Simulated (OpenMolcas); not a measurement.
# Ni²⁺: multiconfigurational calculation

- system: Ni²⁺, among 5 point charges of −1.5 e at 1.86 Å, square pyramid (C4v), axial distortion 1.13, whose field is part of the energies.
- method: state-averaged CASSCF, active space 8 electrons in the shell 3d, basis ANO-RCC-VDZP, DKH2 scalar Hamiltonian, spin-orbit coupling by RASSI with atomic mean-field integrals (OpenMolcas)

Input file:
```
&GATEWAY
Coord
1

Ni 0.0 0.0 0.0
Basis=ANO-RCC-VDZP
Group=NoSym
NoMove
AngMom=0.0 0.0 0.0
AMFI
XField
5 Angstrom 0
1.860000 0.000000 0.000000 -1.500000
0.000000 1.860000 0.000000 -1.500000
-1.860000 0.000000 0.000000 -1.500000
0.000000 -1.860000 0.000000 -1.500000
0.000000 0.000000 2.101800 -1.500000
&SEWARD
&RASSCF
FileOrb=start.orb
Symmetry=1
Spin=3
nActEl=8 0 0
Inactive=9
Ras2=5
CIRoot=10 10 1
SDav=10
CIMx=300
Iter=120 100
PrWF=0.3
OrbListing=Nothing
MaxOrb=0
>>> COPY $Project.JobIph JOB001
&RASSCF
FileOrb=start.orb
Symmetry=1
Spin=1
nActEl=8 0 0
Inactive=9
Ras2=5
CIRoot=15 15 1
SDav=15
CIMx=300
Iter=120 100
PrWF=0.3
OrbListing=Nothing
MaxOrb=0
>>> COPY $Project.JobIph JOB002
&RASSI
NrOfJobIphs=2 10 15
1 2 3 4 5 6 7 8 9 10
1 2 3 4 5 6 7 8 9 10 11 12 13 14 15
IphNames
JOB001
JOB002
EJob
SpinOrbit
DIPRint=1.0
SOCoupling=1000.0
Subsets=2
Property=9
'ANGMOM' 1 'ANGMOM' 2 'ANGMOM' 3 'MLTPL  1' 1 'MLTPL  1' 2 'MLTPL  1' 3
'AMFI' 1 'AMFI' 2 'AMFI' 3
SOProperty=3
'ANGMOM' 1 'ANGMOM' 2 'ANGMOM' 3
```

The file start.orb holds starting orbitals from an earlier step. A driver script formed the levels outside the program, from RASSI's spin-orbit matrix and the active-space energies, averaged over the components of each term or state.

Command:
```bash
OMP_NUM_THREADS=1 MOLCAS_MEM=1689 MOLCAS_PROJECT=a pymolcas a.inp > a.log  # once for each step of the input, in one work folder
```

Output (extracts):
```
--- SEWARD ---
Basis set label: NI.ANO-RCC...5S4P2D1F.

      Electronic valence basis set:
      ------------------
      Associated Effective Charge  28.000000 au
      Associated Actual Charge     28.000000 au
      Nuclear Model: Point charge

      Shell  nPrim  nBasis  Cartesian Spherical Contaminant
         s      21       5        X
         p      15       4        X
         d      10       2                 X
         f       6       1                 X
                  Relativistic Douglas-Kroll-Hess integrals:
                    - DKH order of Hamiltonian: 2
                    - DKH order of Properties : 0
                  Atomic mean-field integrals
--- RASSCF ---
Wave function specifications:
      -----------------------------

      Number of closed shell electrons          18
      Number of electrons in active shells       8
      Max number of holes in RAS1 space          0
      Max nr of electrons in RAS3 space          0
      Number of inactive orbitals                9
      Number of active orbitals                  5
      Number of secondary orbitals              20
      Spin quantum number                      1.0
      State symmetry                             1
Orbital specifications:
      -----------------------

      Symmetry species                           1
                                                 a
      Frozen orbitals                            0
      Inactive orbitals                          9
      Active orbitals                            5
      RAS1 orbitals                              0
      RAS2 orbitals                              5
      RAS3 orbitals                              0
      Secondary orbitals                        20
      Deleted orbitals                           0
      Number of basis functions                 34
      Number of CSFs                            10
      Number of root(s) required                10
      Iter CI   SX   CI       RASSCF       Energy    max ROT     max BLB   max BLB  Level Ln srch  Step   QN
          iter iter root      energy       change     param      element    value   shift minimum  type update
 Nr of preliminary CI iterations:   1
      Total energies have been shifted. Add                -1000.00 au
        1   1    9    0  -522.25506626    0.00E+00  -9.81E-02   14  27 1  3.73E-01*  0.06   0.00    SX    NO
        2   1    9    0  -522.30072880   -4.57E-02*  6.02E-02    9  22 1  2.73E-01*  0.36   0.00    SX    NO
        3   1    9    0  -522.32691274   -2.62E-02* -4.83E-02    8  21 1 -1.95E-01*  0.10   0.00    SX    NO
        4   1    9    0  -522.33323430   -6.32E-03* -4.27E-02    9  22 1  1.67E-01*  0.31   0.00    SX    NO
        5   1    9    0  -522.34132171   -8.09E-03* -1.73E-02    8  21 1 -1.43E-01*  0.12   0.56    LS   YES
        6   1    8    0  -522.35556957   -1.42E-02*  9.51E-03    8  21 1 -1.69E-02*  0.19   1.09    QN   YES
        7   1    7    0  -522.35602171   -4.52E-04*  6.48E-03   12  15 1 -6.58E-03*  0.20   1.69    LS   YES
        8   1    8    0  -522.35611205   -9.03E-05* -5.42E-03    9  22 1  7.58E-03*  0.20   1.02    QN   YES
        9   1    7    0  -522.35618694   -7.49E-05* -2.53E-03   12  25 1 -2.61E-03*  0.20   1.47    LS   YES
       10   1    7    0  -522.35619549   -8.55E-06* -3.22E-04   11  24 1  6.16E-04*  0.20   1.01    QN   YES
       11   1    6    0  -522.35619650   -1.01E-06* -1.53E-04   13  26 1  2.13E-04*  0.20   1.47    LS   YES
       12   1    6    0  -522.35619662   -1.17E-07*  5.77E-05   12  31 1  1.40E-04*  0.20   1.00    QN   YES
       13   1    5    0  -522.35619663   -1.71E-08* -2.20E-05   12  31 1 -2.73E-05   0.20   0.95    QN   YES
       14   1    5    0  -522.35619663   -1.22E-09  -1.38E-05   12  16 1  6.74E-06   0.20   1.32    QN   YES
      Convergence after 14 iterations
       15   1    5    0  -522.35619663   -1.35E-10  -1.38E-05    9  22 1  2.07E-06   0.20   1.32    QN   YES
      Natural orbitals and occupation numbers for root  1
      sym 1:   1.845370   1.845370   2.000000   1.154630   1.154630
      Natural orbitals and occupation numbers for root  2
      sym 1:   1.845370   1.154630   2.000000   1.154630   1.845370
      Natural orbitals and occupation numbers for root  3
      sym 1:   2.000000   2.000000   1.000000   1.000000   2.000000
::    RASSCF root number  1 Total energy:  -1522.39737319
::    RASSCF root number  2 Total energy:  -1522.39737319
::    RASSCF root number  3 Total energy:  -1522.39457390
::    RASSCF root number  4 Total energy:  -1522.38475481
::    RASSCF root number  5 Total energy:  -1522.37540221
::    RASSCF root number  6 Total energy:  -1522.37540221
::    RASSCF root number  7 Total energy:  -1522.37472517
::    RASSCF root number  8 Total energy:  -1522.31169988
::    RASSCF root number  9 Total energy:  -1522.27533089
::    RASSCF root number 10 Total energy:  -1522.27533089
--- RASSCF ---
Wave function specifications:
      -----------------------------

      Number of closed shell electrons          18
      Number of electrons in active shells       8
      Max number of holes in RAS1 space          0
      Max nr of electrons in RAS3 space          0
      Number of inactive orbitals                9
      Number of active orbitals                  5
      Number of secondary orbitals              20
      Spin quantum number                      0.0
      State symmetry                             1
Orbital specifications:
      -----------------------

      Symmetry species                           1
                                                 a
      Frozen orbitals                            0
      Inactive orbitals                          9
      Active orbitals                            5
      RAS1 orbitals                              0
      RAS2 orbitals                              5
      RAS3 orbitals                              0
      Secondary orbitals                        20
      Deleted orbitals                           0
      Number of basis functions                 34
      Number of CSFs                            15
      Number of root(s) required                15
      Iter CI   SX   CI       RASSCF       Energy    max ROT     max BLB   max BLB  Level Ln srch  Step   QN
          iter iter root      energy       change     param      element    value   shift minimum  type update
 Nr of preliminary CI iterations:   1
      Total energies have been shifted. Add                -1000.00 au
        1   1    8    0  -522.27210317    0.00E+00  -3.06E-03   10  23 1 -1.07E-02*  0.19   0.00    SX    NO
        2   1    8    0  -522.27217326   -7.01E-05* -2.11E-03    7  22 1 -1.15E-02*  0.17   0.00    SX    NO
        3   1    8    0  -522.27218500   -1.17E-05* -2.01E-03    7  22 1  8.53E-03*  0.18   0.00    SX    NO
        4   1    8    0  -522.27219371   -8.71E-06*  1.86E-03    7  22 1 -8.41E-03*  0.17   0.00    SX    NO
        5   1    8    0  -522.27220037   -6.66E-06*  8.95E-04    7  22 1  7.75E-03*  0.18   0.52    LS   YES
        6   1    6    0  -522.27224762   -4.72E-05*  1.18E-04   12  15 1 -1.14E-04*  0.18   1.01    QN   YES
        7   1    6    0  -522.27224766   -4.50E-08*  1.23E-04   12  15 1 -5.94E-05   0.18   2.05    LS   YES
        8   1    5    0  -522.27224768   -1.59E-08*  1.26E-05   10  23 1  4.56E-05   0.18   1.00    QN   YES
        9   1    5    0  -522.27224768   -2.89E-09   6.58E-06   13  27 1 -6.62E-06   0.18   1.22    QN   YES
      Convergence after  9 iterations
       10   1    5    0  -522.27224768   -2.03E-10   6.58E-06   12  25 1 -1.97E-06   0.18   1.22    QN   YES
      Natural orbitals and occupation numbers for root  1
      sym 1:   1.947541   1.897581   1.844657   0.412640   1.897581
      Natural orbitals and occupation numbers for root  2
      sym 1:   2.000000   1.315878   1.684122   1.315878   1.684122
      Natural orbitals and occupation numbers for root  3
      sym 1:   1.684122   1.684122   2.000000   1.315878   1.315878
::    RASSCF root number  1 Total energy:  -1522.33641508
::    RASSCF root number  2 Total energy:  -1522.31876297
::    RASSCF root number  3 Total energy:  -1522.31876297
::    RASSCF root number  4 Total energy:  -1522.31333793
::    RASSCF root number  5 Total energy:  -1522.31261598
::    RASSCF root number  6 Total energy:  -1522.30397852
::    RASSCF root number  7 Total energy:  -1522.29860785
::    RASSCF root number  8 Total energy:  -1522.27707743
::    RASSCF root number  9 Total energy:  -1522.27707743
::    RASSCF root number 10 Total energy:  -1522.25436189
::    RASSCF root number 11 Total energy:  -1522.25137175
::    RASSCF root number 12 Total energy:  -1522.24202631
::    RASSCF root number 13 Total energy:  -1522.24202630
::    RASSCF root number 14 Total energy:  -1522.23801126
::    RASSCF root number 15 Total energy:  -1522.09928158
--- RASSI ---
SPIN-FREE ENERGIES:
  (Shifted by EMIN (a.u.) =      -1522.3973731939)

 SF State       Relative EMIN(au)   Rel lowest level(eV)    D:o, cm**(-1)      L_eff

     1             0.0000000000        0.0000000000              0.0000         3.0
     2             0.0000000000        0.0000000000              0.0000         3.0
     3             0.0027992929        0.0761726408            614.3738         3.0
     4             0.0126183867        0.3433637942           2769.4158         2.7
     5             0.0219709869        0.5978610116           4822.0743         2.9
     6             0.0219709869        0.5978610116           4822.0743         2.9
     7             0.0226480207        0.6162840380           4970.6660         3.0
    11             0.0609581184        1.6587549048          13378.7606         2.7
    12             0.0786102209        2.1390930827          17252.9492         2.2
    13             0.0786102209        2.1390930827          17252.9492         2.2
    14             0.0840352666        2.2867160968          18443.6092         2.3
    15             0.0847572167        2.3063613616          18602.0589         4.0
     8             0.0856733147        2.3312896584          18803.1192         1.5
    16             0.0933946770        2.5413986303          20497.7623         3.6
    17             0.0987653439        2.6875419211          21676.4874         2.1
    18             0.1202957684        3.2734146186          26401.8694         3.9
    19             0.1202957684        3.2734146186          26401.8694         3.9
    10             0.1220423030        3.3209402453          26785.1895         1.1
     9             0.1220423030        3.3209402453          26785.1895         1.1
    20             0.1430113046        3.8915358479          31387.3534         3.8
    21             0.1460014450        3.9729017111          32043.6133         3.9
    22             0.1553468889        4.2272041949          34094.7012         3.9
    23             0.1553468889        4.2272041949          34094.7012         3.9
    24             0.1593619302        4.3364590345          34975.9009         3.9
    25             0.2980916159        8.1114860962          65423.5475         0.1
     Dipole printing threshold changed to   1.00000000E+00

++ Dipole transition strengths (spin-free states):
   -----------------------------------------------
     for osc. strength at least  1.00000000E+00

  ( Max oscillator strength is only    3.9960747220014674E-005 )
--
Eigenvalues of complex Hamiltonian:
   -----------------------------------
  (Shifted by EMIN (a.u.) =      -1522.3973731939)

 SO State       Relative EMIN(au)   Rel lowest level(eV)    D:o, cm**(-1)     J-value

     1            -0.0041292415        0.0000000000              0.0000         1.9
     2            -0.0039220205        0.0056387718             45.4798         1.7
     3            -0.0020397679        0.0568574726            458.5864         2.8
     4            -0.0020397679        0.0568574726            458.5864         2.8
     5            -0.0011083297        0.0822031979            663.0135         3.2
     6             0.0030848524        0.1963054961           1583.3106         2.0
     7             0.0039377883        0.2195150641           1770.5084         1.8
     8             0.0039377883        0.2195150641           1770.5084         1.8
     9             0.0067889285        0.2970985403           2396.2613         1.2
    10             0.0106148474        0.4012070968           3235.9535         3.4
    11             0.0116857965        0.4303491077           3470.9996         3.1
    12             0.0116857965        0.4303491077           3470.9996         3.1
    13             0.0179038986        0.5995522839           4835.7153         3.4
    14             0.0201018374        0.6593612472           5318.1071         3.0
    15             0.0201018374        0.6593612472           5318.1071         3.0
    16             0.0218984294        0.7082490064           5712.4135         2.5
    17             0.0226548597        0.7288325225           5878.4307         2.8
    18             0.0240367647        0.7664360737           6181.7238         2.2
    19             0.0257556167        0.8132084182           6558.9682         1.8
    20             0.0257556167        0.8132084182           6558.9682         1.8
    21             0.0263234608        0.8286602445           6683.5956         1.6
    22             0.0613352274        1.7813789493          14367.7902         1.9
    23             0.0773756250        2.2178604035          17888.2505         1.9
    24             0.0773756250        2.2178604034          17888.2505         1.9
    25             0.0839264376        2.3961170957          19325.9877         1.4
    26             0.0848748008        2.4219233733          19534.1294         1.6
    27             0.0855281132        2.4397009093          19677.5149         2.0
    28             0.0871132007        2.4828333372          20025.4014         1.8
    29             0.0871132007        2.4828333371          20025.4014         1.8
    30             0.0937352529        2.6630285571          21478.7738         1.7
    31             0.0981020982        2.7818564695          22437.1856         1.2
    32             0.1203025054        3.3859603271          27309.6118         2.7
    33             0.1203025054        3.3859603271          27309.6118         2.7
    34             0.1207781124        3.3989022528          27413.9955         1.2
    35             0.1213021125        3.4131610202          27529.0002         1.1
    36             0.1223205363        3.4408737449          27752.5184         1.5
    37             0.1223205363        3.4408737448          27752.5184         1.5
    38             0.1235824834        3.4752130733          28029.4837         1.0
    39             0.1236143614        3.4760805176          28036.4801         1.1
    40             0.1432396252        4.0101111512          32343.7277         3.3
    41             0.1461446381        4.0891605803          32981.3043         3.4
Weights of the five most important spin-orbit-free states for each spin-orbit state.

 SO State  Total energy (au)           Spin-free states, spin, and weights
 -------------------------------------------------------------------------------------------------------
    1        -0.004129       1 1.0  0.4911    2 1.0  0.4911    4 1.0  0.0106    5 1.0  0.0029    6 1.0  0.0029
    2        -0.003922       2 1.0  0.4948    1 1.0  0.4948    6 1.0  0.0046    5 1.0  0.0046   15 0.0  0.0011
    3        -0.002040       2 1.0  0.6536    3 1.0  0.2898    1 1.0  0.0379    4 1.0  0.0089    7 1.0  0.0083
    4        -0.002040       1 1.0  0.6536    3 1.0  0.2898    2 1.0  0.0379    4 1.0  0.0089    7 1.0  0.0083
    5        -0.001108       3 1.0  0.5311    2 1.0  0.2248    1 1.0  0.2248    6 1.0  0.0095    5 1.0  0.0095
    6         0.003085       1 1.0  0.4907    2 1.0  0.4907    5 1.0  0.0082    6 1.0  0.0082   14 0.0  0.0018
    7         0.003938       3 1.0  0.6855    2 1.0  0.1966    1 1.0  0.0950    7 1.0  0.0139    4 1.0  0.0074
    8         0.003938       3 1.0  0.6855    1 1.0  0.1966    2 1.0  0.0950    7 1.0  0.0139    4 1.0  0.0074
    9         0.006789       3 1.0  0.4613    2 1.0  0.2679    1 1.0  0.2679   17 0.0  0.0020    5 1.0  0.0005
   10         0.010615       4 1.0  0.8613    6 1.0  0.0641    5 1.0  0.0641   11 0.0  0.0054    2 1.0  0.0023
   11         0.011686       4 1.0  0.8711    6 1.0  0.0530    5 1.0  0.0521    7 1.0  0.0078    1 1.0  0.0076
   12         0.011686       4 1.0  0.8711    5 1.0  0.0530    6 1.0  0.0521    7 1.0  0.0078    2 1.0  0.0076
```

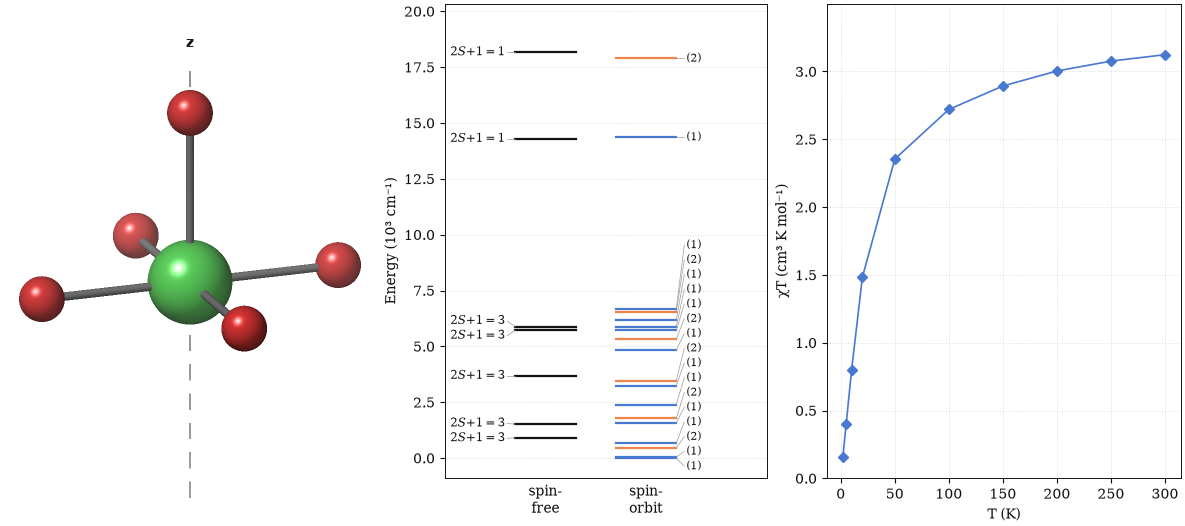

**Figure 1.** Ni²⁺ (3d⁸) among 5 point charges of −1.5 e at 1.86 Å, arranged as: square pyramid (C4v), axial distortion 1.13, with its levels and susceptibility. Labels give the representation in O, Td, D4 or D3 as the site allows (double group for half-integer spin) where it could be assigned and, in brackets, the degeneracy; spin-free states, where drawn, share the zero of the spin-orbit levels. Powder susceptibility by Van Vleck's formula. The ground level is non-degenerate, 100 % from states of spin multiplicity 3. The next level lies at 45 cm⁻¹. χT is 0.159 cm³ K mol⁻¹ at 2 K and 3.12 at 300 K, an effective moment of 5.00 μB.

Summary:

| quantity | value |
| --- | --- |
| outcome | converged |
| energy of the lowest spin-free term | −1522.39737 hartree |
| energy of the lowest spin-orbit level | −1522.40150 hartree |
| largest spread among components of a term | 0.0 cm⁻¹ |
| hardware | 1 CPU thread, shared host |
| wall time | 5 s |

Notes:

Without dynamic correlation the splittings between terms come out too large, often by 20 to 50 %. Limits: point charges lack covalency, field too small at true ligand charges.
